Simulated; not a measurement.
# Energy cuts through the bands of bilayer CuTe

Two sheets of CuTe, cut from the crystal (space group Pmmn), with relaxed atoms (a = 3.155 Å and b = 4.092 Å in the plane). On the left, the states along lines of the zone; on the right, cuts at fixed wave vector, each scaled to its own maximum. Computed with PBEsol (a plane-wave cutoff of 420 eV and 8 × 6 × 1 k-points). Zero is the Fermi level.

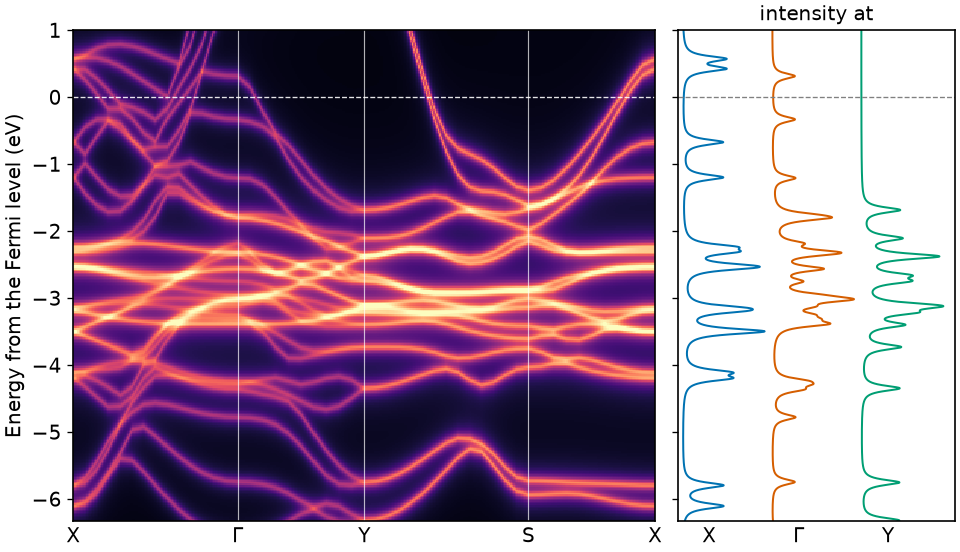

**At which energies does the curve at Γ peak, counting down from zero?** At −0.33 and −1.21 eV (and deeper ones).

**Is this a metal or does it have a gap?** Bands cross the Fermi level on this path, so the sheet is a metal in this calculation.

For this picture levels are drawn 100 meV wide (full width at half height), and joined by number between the computed points, so a crossing can look like a narrow gap; bright means much weight. No photoemission matrix elements are included. Photoemission itself sees only the part below zero. The run has no spin–orbit coupling, which matters for Te.

Run time: 26 s on 8 threads of Arm Neoverse N1, shared host (SCF, states at listed k-points and DOS, PBEsol, CuTe, 8 atoms, k-mesh 8×6×1, cutoff 420 eV).
